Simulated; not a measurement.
**BN: a line through an energy map**

How does the energy of BN (Fmm2, No. 42; 2 atoms in the cell) vary with stretch along a over the lengths across it, at volume per atom = 8.074 Å³?

Computed with an electronic-structure code (DFT LDA+D3(BJ), scalar-relativistic, plane waves, PAW, unless a step's input says otherwise).

## (1) The system as given

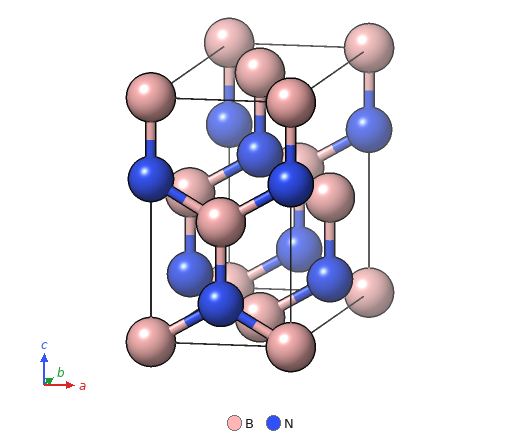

Start, viewed slightly off an axis; boron pink, nitrogen blue. Atoms on the faces are drawn again on the opposite ones. The cell drawn here is the conventional one, which holds 4 of the cells typed in the input.

As a file:

```
CELL_PARAMETERS angstrom
0.00000 3.02807 2.14558
1.24267 0.00000 2.14558
1.24267 3.02807 0.00000
ATOMIC_POSITIONS crystal
B 0.00023 0.00023 0.99977
N 0.66647 0.66647 0.33353
```

It goes back to an entry of the Materials Project.

It is the result of an earlier relaxation at this level (volume 8.07 Å³/atom; gap on the mesh: 2.85 eV).

## (2) What is varied

The energy is mapped over volume and the cell's shape.

The axes are (1) volume per atom: 5 values from 7.428 to 8.719 Å³; (2) stretch along a over the lengths across it, relative to the relaxed cell: 5 values from 0.923 to 1.083.

Relaxed at each point: the atoms inside the fixed cell. Energies count from the relaxed crystal. Points are written as (first, second).

## (3) The run at (8.074 Å³, 0.923)

The input, input.yaml:

```yaml
crystal:
  lattice:
    - [0.0, 3.1100326822, 2.2036530642]
    - [1.1780276494, 0.0, 2.2036530642]
    - [1.1780276494, 3.1100326822, 0.0]
  atoms:
    - { symbol: B, position: [0.0002266863, 0.0002266863, 0.9997733137] }
    - { symbol: "N", position: [0.6664733037, 0.6664733037, 0.3335266963] }
basis:
  ecutwfc: 520.0
kpoints:
  mp_grid: { grid: [12, 12, 12] }
hamiltonian:
  xc: lda
  pseudopotentials: { kind: paw, paw: { folder: soft_1 } }
  dispersion: d3bj
scf:
  occupations: { method: gaussian, width: 0.05 }
output:
  forces: true
  stress: true
  eigenvalues: true
relax:
  adjacent_minimum: "off"
  f_tol: 0.01
  max_steps: 30
```

Run with:

```sh
$ dft run input.yaml --threads 1 --pin off --max-ram 2048MiB --backend cpu --events-out ev --progress --plain --runs-dir out
```

Output, cut to the lines that bear on the results:

```text
Warning: <dir> the record states the generating functional pbe (its physics header spells it `PBE`), which answers neither for hamiltonian.xc's functional nor for the lda family's — results may be inconsistent (PPs are generated against a specific XC)
[...]
Warning: the engine holds no damping parameters fitted to this dispersion correction and functional, so the run takes those fitted to pbe (hamiltonian.dispersion, under Limitations)
Warning: output.stress: scf.convergence.dr2_threshold = 1e-7 eV (the SCF's general default) is looser than the 2e-10 eV advised for a printed stress (1e-10 eV for each atom of the cell: 2). What an SCF threshold leaves in a stress goes as its square root, and in the free energy as the [...]
Warning: RAYON_NUM_THREADS=1 ignored (pool sized by the plan → 1); use --threads N
[...]
Pseudopotentials: kind: paw
Pseudopotential: B, paw, valence charge 3, recommended cutoff 420 eV (normal), <dir>
Pseudopotential: N, paw, valence charge 5, recommended cutoff 420 eV (normal), <dir>
Functional definition: SPW92
[...]
Crystal: 2 atoms, lattice volume = 16.147 Å³
Basis set: ecut = 520 eV, 435 PW (Γ)
Bands: 8, of which v1, the nominal top of the filled ones, is band 4 counted from 1 (3 counted from 0)
Symmetry: 4 space group operations
Space group: Fmm2 (ITA 42), of the structure as read, at distance tolerance 2.5e-5 Å
k-points: 280 of 1728 (time reversal used)
[...]
SCF iter   1: F=—  HF=-528.125926 eV  |F-HF|=—  |Δ(HF+E_count)|=         —  Δρ=1.64e-1  dr2=4.14e0  ethr=3.10e-3  ⟨swp⟩=4.3  Hψ=15108  notcnv=0
[...]
relax step   1: F+E_penalty+E_count = -526.49407404 eV  Δ(F+E_penalty+E_count) = +0.000e0 eV  max|allowed force component| = 1.210e0 eV/Å  Δτ_max = 0.0000 Å  (7 SCF iters, dr2 threshold 2.50e-6 eV, accepted)
[...]
relax step   4: F+E_penalty+E_count = -526.51047131 eV  Δ(F+E_penalty+E_count) = -2.868e-8 eV  max|allowed force component| = 3.334e-2 eV/Å  Δτ_max = 0.0000 Å  (2 SCF iters, accepted)
[...]
relax step   5: F+E_penalty+E_count = -526.51048324 eV  Δ(F+E_penalty+E_count) = -1.193e-5 eV  max|allowed force component| = 1.232e-5 eV/Å  Δτ_max = 0.0004 Å  (3 SCF iters, accepted)
SCF converged after 3 iterations
Free energy (F): -526.510483 eV
[...]
E sigma→0 (E₀):  -526.510483 eV
Fermi energy:    7.198730 eV
[...]
--- Forces (eV/Å), atoms counted from 1 ---
  atom   1  B      0.00000000     0.00000000    -0.00001323
  atom   2  N      0.00000000     0.00000000     0.00001141
[...]
--- Stress (GPa, compression-positive) ---
       48.905195       0.000000       0.000000
        0.000000      -0.993739       0.000000
        0.000000       0.000000     -13.967840
  P = ⅓ Tr σ = 11.3145 GPa (113.145 kbar)
--- Band table (eV; the first three rows and the last of 280) ---
  k-point 0: bands = ["-12.4863", "1.5275", "3.7813", "5.0185", "10.9648", "16.8073", "18.3355", "19.5171"]
[...]
--- Relaxed structure (5 steps of the walk, 5 accepted, 0 SCFs on fresh bases) ---
  F+E_penalty+E_count = -526.51048324 eV   max|allowed force component| = 1.232e-5 eV/Å
  atoms:
    - { symbol: B, position: [-0.002818600848414018, -0.002818600848414018, 1.0028186008484141] }
    - { symbol: N, position: [0.669518590848414, 0.669518590848414, 0.33048140915158597] }
```

Run time: 13 s. Hardware: 1 thread of Intel Xeon 6975P-C (Granite Rapids), shared host; peak memory 0.43 GiB.

The steps of the relaxation:

```
step  energy from step 1 (eV/cell)  largest force component (eV/Å)
   1                        0.0000                          1.2100
   2                       -0.0097                          0.7805
   3                       -0.0164                          0.0333
   4                       -0.0164                          0.0333
   5                       -0.0164                          0.0000
```

Step 1 is the start.

That is 75 meV/atom from the zero.

## (4) The run at (8.074 Å³, 0.961)

input.yaml: that of step 3 with these lines changed.

```diff
@@ -2,5 +2,5 @@
   lattice:
-    - [0.0, 3.1100326822, 2.2036530642]
-    - [1.1780276494, 0.0, 2.2036530642]
-    - [1.1780276494, 3.1100326822, 0.0]
+    - [0.0, 3.0688070957, 2.1744421526]
+    - [1.2098909001, 0.0, 2.1744421526]
+    - [1.2098909001, 3.0688070957, 0.0]
   atoms:
```

Run with:

```sh
$ dft run input.yaml --threads 1 --pin off --max-ram 2048MiB --backend cpu --events-out ev --progress --plain --runs-dir out
```

Output, cut to the lines that bear on the results:

```text
Warning: <dir> the record states the generating functional pbe (its physics header spells it `PBE`), which answers neither for hamiltonian.xc's functional nor for the lda family's — results may be inconsistent (PPs are generated against a specific XC)
[...]
Warning: the engine holds no damping parameters fitted to this dispersion correction and functional, so the run takes those fitted to pbe (hamiltonian.dispersion, under Limitations)
Warning: output.stress: scf.convergence.dr2_threshold = 1e-7 eV (the SCF's general default) is looser than the 2e-10 eV advised for a printed stress (1e-10 eV for each atom of the cell: 2). What an SCF threshold leaves in a stress goes as its square root, and in the free energy as the [...]
Warning: RAYON_NUM_THREADS=1 ignored (pool sized by the plan → 1); use --threads N
[...]
[... 4 set-up lines as earlier in the session ...]
[...]
Crystal: 2 atoms, lattice volume = 16.147 Å³
Basis set: ecut = 520 eV, 435 PW (Γ)
Bands: 8, of which v1, the nominal top of the filled ones, is band 4 counted from 1 (3 counted from 0)
[...]
relax step   3: F+E_penalty+E_count = -526.62300606 eV  Δ(F+E_penalty+E_count) = -1.560e-3 eV  max|allowed force component| = 8.384e-3 eV/Å  Δτ_max = 0.0043 Å  (3 SCF iters, dr2 threshold 8.68e-6 eV, accepted)
[...]
relax step   4: F+E_penalty+E_count = -526.62300608 eV  Δ(F+E_penalty+E_count) = -2.561e-8 eV  max|allowed force component| = 8.285e-3 eV/Å  Δτ_max = 0.0000 Å  (2 SCF iters, accepted)
SCF converged after 2 iterations
Free energy (F): -526.623006 eV
[...]
E sigma→0 (E₀):  -526.623006 eV
Fermi energy:    7.294170 eV
[...]
--- Forces (eV/Å), atoms counted from 1 ---
  atom   1  B      0.00000000     0.00000000     0.00827694
  atom   2  N      0.00000000    -0.00000000    -0.00829348
[...]
--- Stress (GPa, compression-positive) ---
       23.817377       0.000000      -0.000000
        0.000000      -0.490188      -0.000000
       -0.000000      -0.000000      -6.837699
  P = ⅓ Tr σ = 5.4965 GPa (54.965 kbar)
--- Band table (eV; the first three rows and the last of 280) ---
  k-point 0: bands = ["-12.3659", "1.7634", "4.0974", "4.6647", "11.1610", "17.1304", "17.9184", "19.3374"]
[...]
--- Relaxed structure (4 steps of the walk, 4 accepted, 0 SCFs on fresh bases) ---
  F+E_penalty+E_count = -526.62300608 eV   max|allowed force component| = 8.285e-3 eV/Å
  atoms:
    - { symbol: B, position: [-0.0013188773332418562, -0.0013188773332416341, 1.0013188773332415] }
    - { symbol: N, position: [0.6680188673332417, 0.6680188673332419, 0.3319811326667581] }
```

Wall time 11 s (1 thread of Intel Xeon 6975P-C (Granite Rapids), shared host); peak memory 0.43 GiB.

Step by step:

```csv
step,energy from step 1 (eV/cell),largest force component (eV/Å)
1,0.0000,0.5886
2,-0.0024,0.3727
3,-0.0039,0.0084
4,-0.0039,0.0083
```

Step 1 is the start.

On the map this point reads 18 meV/atom.

## (5) Grid point (8.074 Å³, 1.000)

input.yaml: that of step 4 with these lines changed.

```diff
@@ -2,5 +2,5 @@
   lattice:
-    - [0.0, 3.0688070957, 2.1744421526]
-    - [1.2098909001, 0.0, 2.1744421526]
-    - [1.2098909001, 3.0688070957, 0.0]
+    - [0.0, 3.0280672763, 2.1455754373]
+    - [1.2426658108, 0.0, 2.1455754373]
+    - [1.2426658108, 3.0280672763, 0.0]
   atoms:
```

Run with:

```sh
$ dft run input.yaml --threads 1 --pin off --max-ram 2048MiB --backend cpu --events-out ev --progress --plain --runs-dir out
```

Output, cut to the lines that bear on the results:

```text
Warning: <dir> the record states the generating functional pbe (its physics header spells it `PBE`), which answers neither for hamiltonian.xc's functional nor for the lda family's — results may be inconsistent (PPs are generated against a specific XC)
[...]
Warning: the engine holds no damping parameters fitted to this dispersion correction and functional, so the run takes those fitted to pbe (hamiltonian.dispersion, under Limitations)
Warning: output.stress: scf.convergence.dr2_threshold = 1e-7 eV (the SCF's general default) is looser than the 2e-10 eV advised for a printed stress (1e-10 eV for each atom of the cell: 2). What an SCF threshold leaves in a stress goes as its square root, and in the free energy as the [...]
Warning: RAYON_NUM_THREADS=1 ignored (pool sized by the plan → 1); use --threads N
[...]
[... 4 set-up lines as earlier in the session ...]
[...]
Crystal: 2 atoms, lattice volume = 16.147 Å³
Basis set: ecut = 520 eV, 417 PW (Γ)
Bands: 8, of which v1, the nominal top of the filled ones, is band 4 counted from 1 (3 counted from 0)
[...]
relax step   1: F+E_penalty+E_count = -526.65976980 eV  Δ(F+E_penalty+E_count) = +0.000e0 eV  max|allowed force component| = 1.705e-4 eV/Å  Δτ_max = 0.0000 Å  (7 SCF iters, dr2 threshold 2.50e-6 eV, accepted)
[...]
relax step   2: F+E_penalty+E_count = -526.65976980 eV  Δ(F+E_penalty+E_count) = -6.373e-10 eV  max|allowed force component| = 1.629e-4 eV/Å  Δτ_max = 0.0000 Å  (2 SCF iters, accepted)
SCF converged after 2 iterations
Free energy (F): -526.659770 eV
[...]
E sigma→0 (E₀):  -526.659770 eV
Fermi energy:    7.446650 eV
[...]
--- Forces (eV/Å), atoms counted from 1 ---
  atom   1  B      0.00000000     0.00000000     0.00016222
  atom   2  N      0.00000000     0.00000000    -0.00016354
[...]
--- Stress (GPa, compression-positive) ---
        0.011146       0.000000       0.000000
        0.000000       0.008574       0.000000
        0.000000       0.000000       0.016131
  P = ⅓ Tr σ = 0.0120 GPa (0.120 kbar)
--- Band table (eV; the first three rows and the last of 280) ---
  k-point 0: bands = ["-12.2465", "2.0107", "4.3798", "4.3902", "11.3404", "17.3424", "17.5478", "19.0953"]
[...]
--- Relaxed structure (2 steps of the walk, 2 accepted, 0 SCFs on fresh bases) ---
  F+E_penalty+E_count = -526.65976980 eV   max|allowed force component| = 1.629e-4 eV/Å
  atoms:
    - { symbol: B, position: [0.00022668629999999997, 0.00022668629999999997, 0.9997733137] }
    - { symbol: N, position: [0.6664733037, 0.6664733037, 0.3335266963] }
```

Wall time 5.8 s (1 thread of Intel Xeon 6975P-C (Granite Rapids), shared host); peak memory 0.42 GiB.

The steps of the relaxation:

| step | energy from step 1 (eV/cell) | largest force component (eV/Å) |
| --- | --- | --- |
| 1 | 0.0000 | 0.0002 |
| 2 | 0.0000 | 0.0002 |

Step 1 is the start.

Energy on the map's scale: 0 meV/atom.

## (6) The run at (8.074 Å³, 1.041)

input.yaml: that of step 5 with these lines changed.

```diff
@@ -2,5 +2,5 @@
   lattice:
-    - [0.0, 3.0280672763, 2.1455754373]
-    - [1.2426658108, 0.0, 2.1455754373]
-    - [1.2426658108, 3.0280672763, 0.0]
+    - [0.0, 2.9878756369, 2.1170971419]
+    - [1.2763222947, 0.0, 2.1170971419]
+    - [1.2763222947, 2.9878756369, 0.0]
   atoms:
```

Run with:

```sh
$ dft run input.yaml --threads 1 --pin off --max-ram 2048MiB --backend cpu --events-out ev --progress --plain --runs-dir out
```

Output, cut to the lines that bear on the results:

```text
Warning: <dir> the record states the generating functional pbe (its physics header spells it `PBE`), which answers neither for hamiltonian.xc's functional nor for the lda family's — results may be inconsistent (PPs are generated against a specific XC)
[...]
Warning: the engine holds no damping parameters fitted to this dispersion correction and functional, so the run takes those fitted to pbe (hamiltonian.dispersion, under Limitations)
Warning: output.stress: scf.convergence.dr2_threshold = 1e-7 eV (the SCF's general default) is looser than the 2e-10 eV advised for a printed stress (1e-10 eV for each atom of the cell: 2). What an SCF threshold leaves in a stress goes as its square root, and in the free energy as the [...]
Warning: RAYON_NUM_THREADS=1 ignored (pool sized by the plan → 1); use --threads N
[...]
[... 4 set-up lines as earlier in the session ...]
[...]
Crystal: 2 atoms, lattice volume = 16.147 Å³
Basis set: ecut = 520 eV, 421 PW (Γ)
Bands: 8, of which v1, the nominal top of the filled ones, is band 4 counted from 1 (3 counted from 0)
[...]
relax step   3: F+E_penalty+E_count = -526.62428923 eV  Δ(F+E_penalty+E_count) = -1.279e-3 eV  max|allowed force component| = 7.754e-3 eV/Å  Δτ_max = 0.0037 Å  (3 SCF iters, dr2 threshold 7.03e-6 eV, accepted)
[...]
relax step   4: F+E_penalty+E_count = -526.62428926 eV  Δ(F+E_penalty+E_count) = -3.598e-8 eV  max|allowed force component| = 7.805e-3 eV/Å  Δτ_max = 0.0000 Å  (2 SCF iters, accepted)
SCF converged after 2 iterations
Free energy (F): -526.624289 eV
[...]
E sigma→0 (E₀):  -526.624289 eV
Fermi energy:    7.633777 eV
[...]
--- Forces (eV/Å), atoms counted from 1 ---
  atom   1  B      0.00000000     0.00000000     0.00780469
  atom   2  N      0.00000000     0.00000000    -0.00780515
[...]
--- Stress (GPa, compression-positive) ---
      -22.548930       0.000000       0.000000
        0.000000       0.474002       0.000000
        0.000000       0.000000       6.696788
  P = ⅓ Tr σ = -5.1260 GPa (-51.260 kbar)
--- Band table (eV; the first three rows and the last of 280) ---
  k-point 0: bands = ["-12.1282", "2.2682", "4.2030", "4.6127", "11.4954", "17.2051", "17.4259", "18.8027"]
[...]
--- Relaxed structure (4 steps of the walk, 4 accepted, 0 SCFs on fresh bases) ---
  F+E_penalty+E_count = -526.62428926 eV   max|allowed force component| = 7.805e-3 eV/Å
  atoms:
    - { symbol: B, position: [0.0017014615533534263, 0.0017014615533534263, 0.9982985384466466] }
    - { symbol: N, position: [0.6649985284466465, 0.6649985284466465, 0.33500147155335347] }
```

Wall time 11 s (1 thread of Intel Xeon 6975P-C (Granite Rapids), shared host); peak memory 0.42 GiB.

The steps of the relaxation:

```
step  energy from step 1 (eV/cell)  largest force component (eV/Å)
   1                        0.0000                          0.5592
   2                       -0.0022                          0.3353
   3                       -0.0035                          0.0078
   4                       -0.0035                          0.0078
```

Step 1 is the start.

That is 18 meV/atom from the zero.

## (7) Point (8.074 Å³, 1.083)

input.yaml: that of step 6 with these lines changed.

```diff
@@ -2,5 +2,5 @@
   lattice:
-    - [0.0, 2.9878756369, 2.1170971419]
-    - [1.2763222947, 0.0, 2.1170971419]
-    - [1.2763222947, 2.9878756369, 0.0]
+    - [0.0, 2.9481928008, 2.0889793656]
+    - [1.3109122655, 0.0, 2.0889793656]
+    - [1.3109122655, 2.9481928008, 0.0]
   atoms:
```

Run with:

```sh
$ dft run input.yaml --threads 1 --pin off --max-ram 2048MiB --backend cpu --events-out ev --progress --plain --runs-dir out
```

Output, cut to the lines that bear on the results:

```text
Warning: <dir> the record states the generating functional pbe (its physics header spells it `PBE`), which answers neither for hamiltonian.xc's functional nor for the lda family's — results may be inconsistent (PPs are generated against a specific XC)
[...]
Warning: the engine holds no damping parameters fitted to this dispersion correction and functional, so the run takes those fitted to pbe (hamiltonian.dispersion, under Limitations)
Warning: output.stress: scf.convergence.dr2_threshold = 1e-7 eV (the SCF's general default) is looser than the 2e-10 eV advised for a printed stress (1e-10 eV for each atom of the cell: 2). What an SCF threshold leaves in a stress goes as its square root, and in the free energy as the [...]
Warning: RAYON_NUM_THREADS=1 ignored (pool sized by the plan → 1); use --threads N
[...]
[... 4 set-up lines as earlier in the session ...]
[...]
Crystal: 2 atoms, lattice volume = 16.147 Å³
Basis set: ecut = 520 eV, 429 PW (Γ)
Bands: 8, of which v1, the nominal top of the filled ones, is band 4 counted from 1 (3 counted from 0)
[...]
relax step   4: F+E_penalty+E_count = -526.52054933 eV  Δ(F+E_penalty+E_count) = -9.763e-9 eV  max|allowed force component| = 2.843e-2 eV/Å  Δτ_max = 0.0000 Å  (2 SCF iters, accepted)
[...]
relax step   5: F+E_penalty+E_count = -526.52055862 eV  Δ(F+E_penalty+E_count) = -9.294e-6 eV  max|allowed force component| = 4.207e-3 eV/Å  Δτ_max = 0.0004 Å  (3 SCF iters, accepted)
SCF converged after 3 iterations
Free energy (F): -526.520559 eV
[...]
E sigma→0 (E₀):  -526.520559 eV
Fermi energy:    7.806295 eV
[...]
--- Forces (eV/Å), atoms counted from 1 ---
  atom   1  B      0.00000000     0.00000000    -0.00419313
  atom   2  N      0.00000000    -0.00000000     0.00422009
[...]
--- Stress (GPa, compression-positive) ---
      -43.579106       0.000000      -0.000000
        0.000000       0.869700      -0.000000
       -0.000000      -0.000000      13.116925
  P = ⅓ Tr σ = -9.8642 GPa (-98.642 kbar)
--- Band table (eV; the first three rows and the last of 280) ---
  k-point 0: bands = ["-12.0105", "2.5359", "4.0912", "4.8010", "11.6168", "16.8977", "17.3810", "18.4716"]
[...]
--- Relaxed structure (5 steps of the walk, 5 accepted, 0 SCFs on fresh bases) ---
  F+E_penalty+E_count = -526.52055862 eV   max|allowed force component| = 4.207e-3 eV/Å
  atoms:
    - { symbol: B, position: [0.0031790048926080864, 0.0031790048926083085, 0.9968209951073917] }
    - { symbol: N, position: [0.6635209851073918, 0.663520985107392, 0.3364790148926081] }
```

Run time: 13 s. Hardware: 1 thread of Intel Xeon 6975P-C (Granite Rapids), shared host; peak memory 0.4 GiB.

Relaxation path:

```csv
step,energy from step 1 (eV/cell),largest force component (eV/Å)
1,0.0000,1.0965
2,-0.0087,0.6335
3,-0.0132,0.0284
4,-0.0132,0.0284
5,-0.0133,0.0042
```

Step 1 is the start.

On the map this point reads 70 meV/atom.

## (8) What came out

```
stretch along a over the lengths across it, relative to the relaxed cell  step  energy (meV/atom)  slope (meV/atom per unit)  pressure (GPa)  band gap on the k-mesh (eV)
                                                                   0.923     3                 75                      −2052            11.3                         2.59
                                                                   0.961     4                 18                       −961             5.5                         2.78
                                                                   1.000     5                  0                          0             0.0                         2.85
                                                                   1.041     6                 18                        843            −5.1                         2.81
                                                                   1.083     7                 70                       1568            −9.9                         2.79
```

Energies count from the relaxed crystal. Slopes come from the forces (and the stress, where the cell changes), not from differences of energies.

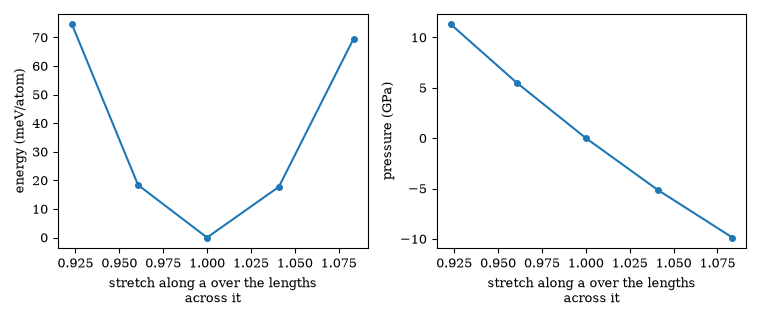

Energy and pressure along the line.

Along the line the energy is lowest at 1.000, 0 meV/atom from the zero. A fit to energies and slopes at the lowest point and its two neighbours puts the minimum at 1.0000, with a curvature of about 22000 meV/atom per (unit)². The highest point computed, at 0.923, lies 75 meV/atom above the lowest. This is one cut through a surface in two coordinates; it holds the map's lowest point.

The gaps are Kohn-Sham values of a semilocal functional, not quasiparticle or optical gaps.
